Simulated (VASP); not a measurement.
# A vacancy on the Mg site in Mg, part 2 of 2

Aim: the formation energy and local structure of a vacancy on the Mg site in Mg. The start is a computed cell from the Materials Project.

VASP 6.6.1; PBEsol; plane waves and PAW (Mg).

So far. Step 2 (Relaxing the host crystal): The start already met the threshold, so nothing moved. Step 3 (The perfect supercell): The host is treated as a metal, as its relaxation found a gap under 0.3 eV or none, and only the neutral defect is run.

**4. The defect cell**

System of this step: Mg. The cell holds 35 atoms: 35 Mg. Its edges and angles: a = 9.530 Å, b = 9.530 Å, c = 10.319 Å, α = 90.0°, β = 90.0°, γ = 120.0°. It derives from Mg. Nearest the centre at fractional (0.222, 0.111, 0.750): Mg13 at 3.17 Å, Mg31 at 3.17 Å, Mg30 at 3.17 Å, Mg12 at 3.17 Å, Mg9 at 3.17 Å, Mg27 at 3.17 Å, Mg2 at 3.18 Å, Mg1 at 3.18 Å.

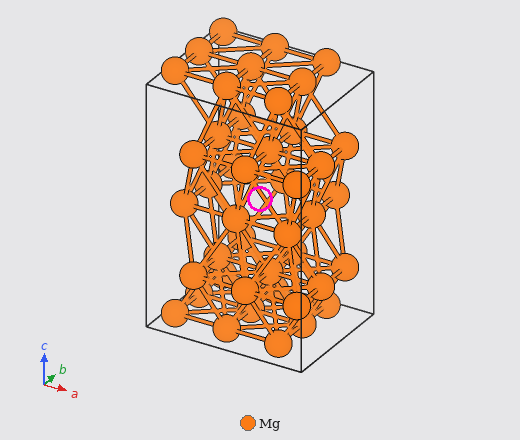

The cell of this step (magnesium orange). A ring marks the centre wherever it is empty. Some periodic images of atoms are drawn too.

The host is treated as a metal, since its gap is under 0.3 eV or closed. The run keeps 12 symmetry operations, which cuts the number of k-points but bars distortions that break them. The atoms relax at the host's fixed cell.

INCAR

```
SYSTEM = Mg
PREC = Normal
ENCUT = 300
EDIFF = 1E-05
NELM = 120
ISMEAR = 1
SIGMA = 0.2
LREAL = Auto
ALGO = Fast
GGA = PS
NBANDS = 60
LORBIT = 11
LWAVE = .FALSE.
LCHARG = .TRUE.
KPAR = 4
LASPH = .TRUE.
IBRION = 2
NSW = 50
ISIF = 2
EDIFFG = -0.03
POTIM = 0.4
MAXMIX = 40
ISYM = 2
```

POSCAR

```
Mg
1.0
    9.5304784968      0.0000000000      0.0000000000
   -4.7652392484      8.2536364884      0.0000000000
    0.0000000000      0.0000000000     10.3188620100
Mg
35
Direct
    0.2222222200      0.4444444400      0.7500000000
    0.2222222200      0.7777777800      0.7500000000
    0.5555555600      0.1111111100      0.7500000000
    0.5555555600      0.4444444400      0.7500000000
    0.5555555600      0.7777777800      0.7500000000
    0.8888888900      0.1111111100      0.7500000000
    0.8888888900      0.4444444400      0.7500000000
    0.8888888900      0.7777777800      0.7500000000
    0.0000000000      0.0000000000      0.5000000000
    0.0000000000      0.3333333300      0.5000000000
    0.0000000000      0.6666666700      0.5000000000
    0.3333333300      0.0000000000      0.5000000000
    0.3333333300      0.3333333300      0.5000000000
    0.3333333300      0.6666666700      0.5000000000
    0.6666666700      0.0000000000      0.5000000000
    0.6666666700      0.3333333300      0.5000000000
    0.6666666700      0.6666666700      0.5000000000
    0.1111111100      0.2222222200      0.2500000000
    0.1111111100      0.5555555600      0.2500000000
    0.1111111100      0.8888888900      0.2500000000
    0.4444444400      0.2222222200      0.2500000000
    0.4444444400      0.5555555600      0.2500000000
    0.4444444400      0.8888888900      0.2500000000
    0.7777777800      0.2222222200      0.2500000000
    0.7777777800      0.5555555600      0.2500000000
    0.7777777800      0.8888888900      0.2500000000
    0.0000000000      0.0000000000      0.0000000000
    0.0000000000      0.3333333300      0.0000000000
    0.0000000000      0.6666666700      0.0000000000
    0.3333333300      0.0000000000      0.0000000000
    0.3333333300      0.3333333300      0.0000000000
    0.3333333300      0.6666666700      0.0000000000
    0.6666666700      0.0000000000      0.0000000000
    0.6666666700      0.3333333300      0.0000000000
    0.6666666700      0.6666666700      0.0000000000
```

KPOINTS

```
Automatic mesh
0
Gamma
4 4 4
0 0 0
```

PAW data sets: Mg (PBE family, release 64).

On the command line:

```console
$ mpirun -np 4 vasp_std
```

Log:

```text
[banner, memory and clock lines left out]
running    4 mpi-ranks, on    1 nodes
 distrk:  each k-point on    1 cores,    4 groups
 distr:  one band on    1 cores,    1 groups

 POSCAR found type information on POSCAR Mg
 POSCAR found :  1 types and      35 ions
 [... a notice as in an earlier step ...]

 LDA part: xc-table for (Slater+PW92), standard interpolation
 POSCAR, INCAR and KPOINTS ok, starting setup
 FFT: planning ... GRIDC
 FFT: planning ... GRID_SOFT
 FFT: planning ... GRID
 WAVECAR not read
 entering main loop
       N       E                     dE             d eps       ncg     rms          rms(c)
DAV:   1     0.335255672657E+02    0.33526E+02   -0.14515E+04  1440   0.547E+02
DAV:   2    -0.547763617226E+02   -0.88302E+02   -0.82132E+02  1692   0.769E+01
DAV:   3    -0.594764091375E+02   -0.47000E+01   -0.45197E+01  1832   0.145E+01
DAV:   4    -0.595499689326E+02   -0.73560E-01   -0.73233E-01  1736   0.205E+00
DAV:   5    -0.595508588433E+02   -0.88991E-03   -0.88953E-03  1744   0.253E-01    0.404E+00
RMM:   6    -0.592795131415E+02    0.27135E+00   -0.14373E-01  1440   0.559E-01    0.254E+00
RMM:   7    -0.591280289034E+02    0.15148E+00   -0.84809E-02  1440   0.605E-01    0.678E-01
RMM:   8    -0.591107062191E+02    0.17323E-01   -0.76903E-03  1442   0.258E-01    0.103E-01
RMM:   9    -0.591097890998E+02    0.91712E-03   -0.11584E-03  1441   0.930E-02    0.404E-02
RMM:  10    -0.591097624850E+02    0.26615E-04   -0.16361E-04  1451   0.331E-02    0.126E-02
RMM:  11    -0.591097684045E+02   -0.59195E-05   -0.24694E-05  1110   0.126E-02
   1 F= -.59109768E+02 E0= -.59100433E+02  d E =-.591098E+02
 curvature:   0.00 expect dE= 0.000E+00 dE for cont linesearch  0.000E+00
 trial: gam= 0.00000 g(F)=  0.276E-02 g(S)=  0.000E+00 ort = 0.000E+00 (trialstep = 0.100E+01)
 search vector abs. value=  0.276E-02
 bond charge predicted
       N       E                     dE             d eps       ncg     rms          rms(c)
DAV:   1    -0.591123322860E+02   -0.25698E-02   -0.52558E-03  1752   0.211E-01    0.133E-02
RMM:   2    -0.591123341294E+02   -0.18435E-05   -0.33204E-04  1440   0.523E-02    0.509E-03
RMM:   3    -0.591123378212E+02   -0.36917E-05   -0.39546E-05  1206   0.210E-02
   2 F= -.59112338E+02 E0= -.59102927E+02  d E =-.256942E-02
[...]
3 F= -.59117842E+02 E0= -.59108203E+02  d E =-.807348E-02
[...]
4 F= -.59119044E+02 E0= -.59108954E+02  d E =-.927600E-02
 curvature:  -1.71 expect dE=-0.848E-03 dE for cont linesearch -0.497E-03
 ZBRENT: bracketing found
 ZBRENT: interpolating
 opt :   7.5222  next Energy=   -59.120154 (dE=-0.104E-01)
 bond charge predicted
       N       E                     dE             d eps       ncg     rms          rms(c)
DAV:   1    -0.591200931001E+02   -0.10539E-02   -0.32075E-02  1528   0.525E-01    0.346E-02
RMM:   2    -0.591200959157E+02   -0.28156E-05   -0.19177E-03  1440   0.128E-01    0.742E-03
RMM:   3    -0.591201206399E+02   -0.24724E-04   -0.21866E-04  1432   0.503E-02    0.584E-03
RMM:   4    -0.591201239816E+02   -0.33417E-05   -0.31100E-05  1156   0.212E-02
   5 F= -.59120124E+02 E0= -.59110219E+02  d E =-.103556E-01
 curvature:  -3.81 expect dE=-0.457E-03 dE for cont linesearch -0.623E-06
 trial: gam= 0.03582 g(F)=  0.120E-03 g(S)=  0.000E+00 ort = 0.212E-04 (trialstep = 0.230E+01)
 search vector abs. value=  0.125E-03
 reached required accuracy - stopping structural energy minimisation
```

Run time: 2.1 min. Hardware: 4 MPI ranks of Intel Xeon Platinum 8259CL at 2.50GHz (Skylake/Cascade Lake), shared host; peak memory 1.5 GiB; 8.5 min of CPU time.

Parts of OUTCAR (step 4):

```text
 Subroutine GETGRP returns: Found 12 space group operations
 (whereof  2 operations were pure point group operations)

The static configuration has the point symmetry C_1h.
 The point group associated with its full space group is D_3h.

 Found     12 irreducible k-points:

   k-points           NKPTS =     12   k-points in BZ     NKDIM =     12   number of bands    NBANDS=     60

   NELECT =      70.0000    total number of electrons

 E-fermi :   2.4919

 k-point     1 :       0.0000    0.0000    0.0000
  band No.  band energies     occupation
    ...
     25       1.9743      2.00155
     26       1.9744      2.00155
     27       2.0697      2.01099
     28       2.0817      2.01352
     29       2.0817      2.01352
     30       2.8323     -0.03692
     31       2.8381     -0.03442
     32       2.8381     -0.03442
     33       2.8592     -0.02612
     34       2.8592     -0.02612
    ...

 k-point     2 :       0.2500    0.0000    0.0000
  band No.  band energies     occupation
    ...
     30       2.0533      2.00817
     31       2.1364      2.03064
     32       2.1745      2.04737
     33       2.2578      2.06994
     34       2.4932      0.98864
     35       2.5855      0.29589
     36       2.6444      0.04040
     37       2.9402     -0.00679
     38       3.0105     -0.00151
     39       3.0986     -0.00015
    ...

  Total       -0.6051674     -0.6051674     -3.3198610      0.0000000      0.0000000      0.0000000
  in kB       -1.1945222     -1.1945222     -6.5529769      0.0000000      0.0000000      0.0000000
  external PRESSURE =      -2.9806738 kB  Pullay stress =       0.0000000 kB

 POSITION                                       TOTAL-FORCE (eV/Angst)
 -----------------------------------------------------------------------------------
      0.00928      3.64657      7.73915        -0.000730      0.002907     -0.000000
     -1.60258      6.43839      7.73915         0.002153     -0.002086     -0.000000
      4.74180      0.91989      7.73915         0.002883     -0.000822     -0.000000
      3.16755      3.64657      7.73915         0.000730      0.002907     -0.000000
      1.58841      6.41950      7.73915         0.000000     -0.000000     -0.000000
      7.96551      0.91989      7.73915        -0.002883     -0.000822     -0.000000
      6.35365      3.66828      7.73915         0.000000     -0.000000     -0.000000
      4.77940      6.43839      7.73915        -0.002153     -0.002086     -0.000000
      0.01065      0.00615      5.17354         0.006051      0.003494      0.005501
     -1.58215      2.74759      5.15764        -0.004208      0.002430     -0.004593
     -3.17683      5.50966      5.15764         0.000000     -0.004859     -0.004593
      3.16618      0.00615      5.17354        -0.006051      0.003494      0.005501
      1.58841      2.73892      5.17354         0.000000     -0.006987      0.005501
     -0.00058      5.50209      5.15339        -0.004503     -0.002600      0.010173
      6.35365      0.00067      5.15339         0.000000      0.005200      0.010173
      4.75897      2.74759      5.15764         0.004208      0.002430     -0.004593
      3.17741      5.50209      5.15339         0.004503     -0.002600      0.010173
      0.00074      1.83372      2.57972         0.008816     -0.005090     -0.000000
     -1.58724      4.58603      2.57972        -0.004927     -0.002845     -0.000000
     -3.17683      7.33742      2.57972        -0.000000      0.010180     -0.000000
      3.17609      1.83372      2.57972        -0.008816     -0.005090     -0.000000
      1.58841      4.58356      2.57972         0.000000     -0.019322     -0.000000
     -0.00155      7.33746      2.57972        -0.016734      0.009661     -0.000000
      6.35365      1.83278      2.57972         0.000000      0.005690     -0.000000
      4.76406      4.58603      2.57972         0.004927     -0.002845     -0.000000
      3.17838      7.33746      2.57972         0.016734      0.009661     -0.000000
      0.01065      0.00615     10.30475         0.006051      0.003494     -0.005501
     -1.58215      2.74759      0.00180        -0.004208      0.002430      0.004593
     -3.17683      5.50966      0.00180         0.000000     -0.004859      0.004593
      3.16618      0.00615     10.30475        -0.006051      0.003494     -0.005501
      1.58841      2.73892     10.30475         0.000000     -0.006987     -0.005501
     -0.00058      5.50209      0.00604        -0.004503     -0.002600     -0.010173
      6.35365      0.00067      0.00604         0.000000      0.005200     -0.010173
      4.75897      2.74759      0.00180         0.004208      0.002430      0.004593
      3.17741      5.50209      0.00604         0.004503     -0.002600     -0.010173
 -----------------------------------------------------------------------------------
    total drift:                                0.000348      0.000295     -0.000000

  FREE ENERGIE OF THE ION-ELECTRON SYSTEM (eV)
  ---------------------------------------------------
  free  energy   TOTEN  =       -59.1201239816 eV

  energy  without entropy=      -59.0904097854  energy(sigma->0) =      -59.11021925

 total charge
# of ion       s       p       d       tot
------------------------------------------
    1        0.215   0.123   0.010   0.348
    2        0.215   0.123   0.010   0.348
    3        0.215   0.123   0.010   0.348
    4        0.215   0.123   0.010   0.348
    5        0.214   0.123   0.012   0.349
    6        0.215   0.123   0.010   0.348
    7        0.212   0.126   0.012   0.350
    8        0.215   0.123   0.010   0.348
    9        0.211   0.126   0.010   0.347
   10        0.207   0.131   0.012   0.350
   11        0.207   0.131   0.012   0.350
   12        0.211   0.126   0.010   0.347
   13        0.211   0.126   0.010   0.347
   14        0.209   0.129   0.012   0.349
   15        0.209   0.129   0.012   0.349
   16        0.207   0.131   0.012   0.350
   17        0.209   0.129   0.012   0.349
   18        0.212   0.127   0.012   0.351
   19        0.211   0.128   0.012   0.352
   20        0.212   0.127   0.012   0.351
   21        0.212   0.127   0.012   0.351
   22        0.211   0.129   0.012   0.352
   23        0.211   0.129   0.012   0.352
   24        0.211   0.128   0.012   0.352
   25        0.211   0.128   0.012   0.352
   26        0.211   0.129   0.012   0.352
   27        0.211   0.126   0.010   0.347
   28        0.207   0.131   0.012   0.350
   29        0.207   0.131   0.012   0.350
   30        0.211   0.126   0.010   0.347
   31        0.211   0.126   0.010   0.347
   32        0.209   0.129   0.012   0.349
   33        0.209   0.129   0.012   0.349
   34        0.207   0.131   0.012   0.350
   35        0.209   0.129   0.012   0.349
--------------------------------------------------
tot          7.383   4.447   0.399  12.229

[... 6 parts as in an earlier step ...]

[... 6 further parts left out ...]
```

The run keeps the 12 symmetry operations of its start, so it cannot find a distortion of lower symmetry.

Relaxation path:

| step | energy less that of the first step (eV) | largest force (eV/Å) |
| --- | --- | --- |
| 1 | 0.0000 | 0.0813 |
| 2 | -0.0026 | 0.0695 |
| 3 | -0.0081 | 0.0352 |
| 4 | -0.0093 | 0.0305 |
| 5 | -0.0104 | 0.0193 |

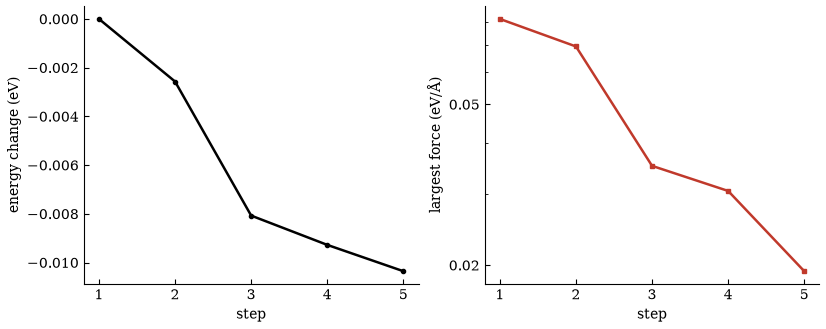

Energy and largest force along the relaxation.

The atoms that moved most (Å):

| atom | dx | dy | dz | length |
| --- | --- | --- | --- | --- |
| Mg3 | -0.023 | 0.003 | 0.000 | 0.024 |
| Mg6 | 0.023 | 0.003 | 0.000 | 0.024 |
| Mg2 | -0.014 | 0.019 | 0.000 | 0.024 |
| Mg8 | 0.014 | 0.019 | 0.000 | 0.024 |
| Mg4 | -0.009 | -0.022 | 0.000 | 0.024 |
| Mg1 | 0.009 | -0.022 | 0.000 | 0.024 |
| Mg9 | 0.011 | 0.006 | 0.014 | 0.019 |
| Mg27 | 0.011 | 0.006 | -0.014 | 0.019 |

Final coordinates:

```
Mg
1.0
     9.53048    0.00000    0.00000
    -4.76524    8.25364    0.00000
     0.00000    0.00000   10.31886
Mg
35
Direct
  0.22188 0.44181 0.75000
  0.22188 0.78007 0.75000
  0.55327 0.11145 0.75000
  0.55327 0.44181 0.75000
  0.55556 0.77778 0.75000
  0.89152 0.11145 0.75000
  0.88889 0.44444 0.75000
  0.89152 0.78007 0.75000
  0.00149 0.00074 0.50137
  0.00044 0.33289 0.49983
  0.00044 0.66754 0.49983
  0.33259 0.00074 0.50137
  0.33259 0.33184 0.50137
  0.33325 0.66663 0.49941
  0.66671 0.00008 0.49941
  0.66579 0.33289 0.49983
  0.66671 0.66663 0.49941
  0.11116 0.22217 0.25000
  0.11128 0.55564 0.25000
  0.11116 0.88899 0.25000
  0.44434 0.22217 0.25000
  0.44434 0.55534 0.25000
  0.44434 0.88900 0.25000
  0.77770 0.22206 0.25000
  0.77770 0.55564 0.25000
  0.77800 0.88900 0.25000
  0.00149 0.00074 0.99863
  0.00044 0.33289 0.00017
  0.00044 0.66754 0.00017
  0.33259 0.00074 0.99863
  0.33259 0.33184 0.99863
  0.33325 0.66663 0.00059
  0.66671 0.00008 0.00059
  0.66579 0.33289 0.00017
  0.66671 0.66663 0.00059
```

Numbers from this step:

- electronic cycles: 27
- electrons: 70
- free energy (TOTEN): -59.1201 eV
- energy at zero smearing: -59.1102 eV
- Fermi energy: 2.492 eV

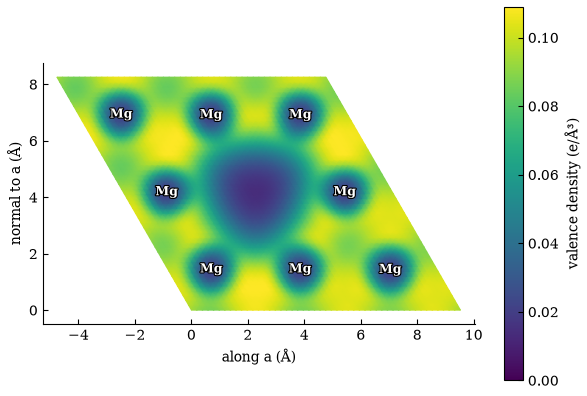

Valence density in the ab plane at fractional z = 0.750, through the centre, with atoms of Mg within 0.45 Å of it. It is the smooth field of the valence electrons, not physical close to the nuclei.

The run ended after 5 ionic steps, 0.010 eV below its first step, once the forces on the free atoms met EDIFFG = -0.03.

The 12 first neighbours (Mg) lie 3.17 Å from the site in the perfect crystal and 3.15 Å on average after the relaxation (-0.7 %).

**5. Formation energies**

This step: point defect, PBEsol; plane waves and PAW (VASP 6.6.1).

Derived from the runs above.

Numbers from this step:

```yaml
formation_energy_of_the_neutral_defect: 0.9145 eV
```

Formation energy:

| formation energy (eV) | largest move (Å) |
| --- | --- |
| 0.9145 | 0.02361 |

E_f is E(defect cell) less E(perfect cell), corrected for the atoms exchanged with their references.

References, in eV an atom: Mg -1.715 (the host). They were run at the supercell's cutoff and functional, without U, and count each element from its own phase.

**6. Summary of results**

```json
{"formation energy at charge 0": "0.915 eV"}
```

A vacancy on the Mg site costs 0.91 eV, with every exchanged atom at the energy of its element. The 12 first neighbours (Mg) lie 3.17 Å from the site in the perfect crystal and 3.15 Å on average after the relaxation (-0.7 %). With metallic smearing the value can move by tenths of an eV with the k mesh. The supercell of 36 atoms is small, so interactions between images remain.

[Lines on the potential files, build, host, timing and source positions are cut from VASP's logs without a mark.]

[Logs are printed without paths, hosts, clocks, repeated set-up lines and the standing remarks that a program may print on its own settings, such as how far it seeks lower states.]

[Hosts, paths, dates, database ids (printed as entryN), source tags and the programs' standing remarks are cut or masked in the printed files.]

[Runs that stopped without an error message from VASP are left out.]

[In band tables of VASP the shares of atoms and orbitals are scaled to a sum of 1 inside the atoms' spheres.]
